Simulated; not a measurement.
In doubt: one-shot GW on d or f shells is unsure, so the values of those runs are not to be relied on.

A series of runs on Si3NiP4 (I-42m).

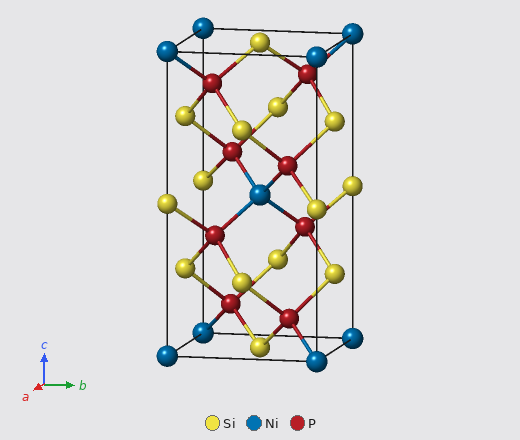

The structure (silicon yellow, nickel blue, phosphorus red). Bonds to atoms that aren't drawn are left out. Some periodic images of atoms are drawn too.

```xyz
8
Lattice="-2.5799 2.5799 5.1750 2.5799 -2.5799 5.1750 2.5799 2.5799 -5.1750" Properties=species:S:1:pos:R:3 pbc="T T T"
Si    0.0000    0.0000    5.1750
Si    2.5799    0.0000    2.5875
Si    0.0000    2.5799    2.5875
Ni    0.0000    0.0000    0.0000
P    -1.3271    1.3271    3.9475
P     1.3271    1.3271    6.4025
P     1.3271   -1.3271    3.9475
P     1.2528    1.2528    1.2275
```

The cell and positions come from the Crystallography Open Database and are kept as given unless a step says otherwise. PAW set soft_2, made with PBE.

Gaps on one mesh (4×4×4 mesh, 574 empty bands, screening to 150 eV) as the start is changed. Program: an electronic-structure code.

```
          run  U (eV)  start gap (eV)  G0W0 gap (eV)
          LDA       0           0.294          0.473
LDA+U(Ni-d,2)       2           0.345          0.434
LDA+U(Ni-d,8)       8           0.496          0.454
```

Fit the last column against U by a straight line and predict the withheld run, LDA+U(Ni-d,4) (U = 4). How good is the prediction?

Least squares: the means are x = 3.333 and y = 0.454 eV; Σ(x − x̄)(y − ȳ) = -0.03542 and Σ(x − x̄)² = 34.67, so the slope is -0.001022.

G0W0: 0.457 −0.00102 x eV, with an r.m.s. residual of 0.015 eV. It predicts 0.453 eV; the run gave 0.418 eV, a miss of −0.035 eV, 63 % of the range of the series. The form is too simple for this series.

With all rows in place the slope between neighbours lies between -0.01945 and +0.009112, so the series is no line and its intercept is not to be trusted.

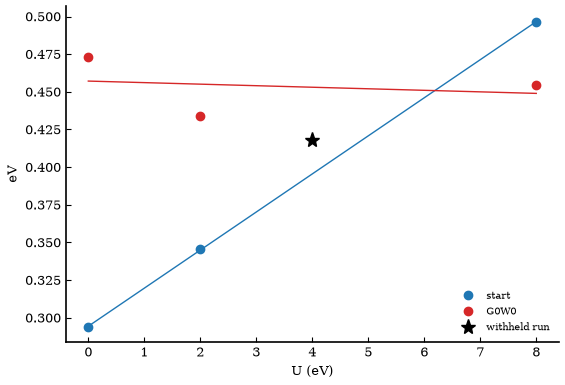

The fit and the withheld run.

The slopes are 0.025 (start) and -0.001 (G0W0) eV per unit.

Limits: not at the basis limit; no spin polarisation; d states lean on the start; coarse k mesh.

Wall times in the study that this comes from, which may hold more runs than are used here (G0W0, Si3NiP4, 8 atoms, k-mesh 4×4×4, cutoff 420 eV, 574 empty bands, screening cutoff 150 eV, contour deformation), all on 1 × NVIDIA H100 80GB HBM3 (shared by up to 6 runs) with 3 threads of AMD EPYC 7R13 (Zen 3), shared host:

| level | runs | wall time |
| --- | --- | --- |
| LDA | 1 | 58 s |
| LDA+U | 3 | 47 to 89 s each |

[Paths, hosts, dates, memory and timing lines, banners, echoed tables and standing remarks are left out of the program output.]

[Logs are printed without paths, hosts, clocks, repeated set-up lines and the standing remarks that a program may print on its own settings, such as how far it seeks lower states.]

[Runs of the session that timed out or met a known fault of the program may be left out.]

[Cells called generated may have been cut or substituted from an entry of the Crystallography Open Database or the Materials Project.]

[Hosts, paths, dates, database ids (printed as entryN), source tags and the programs' standing remarks are cut or masked in the printed files.]
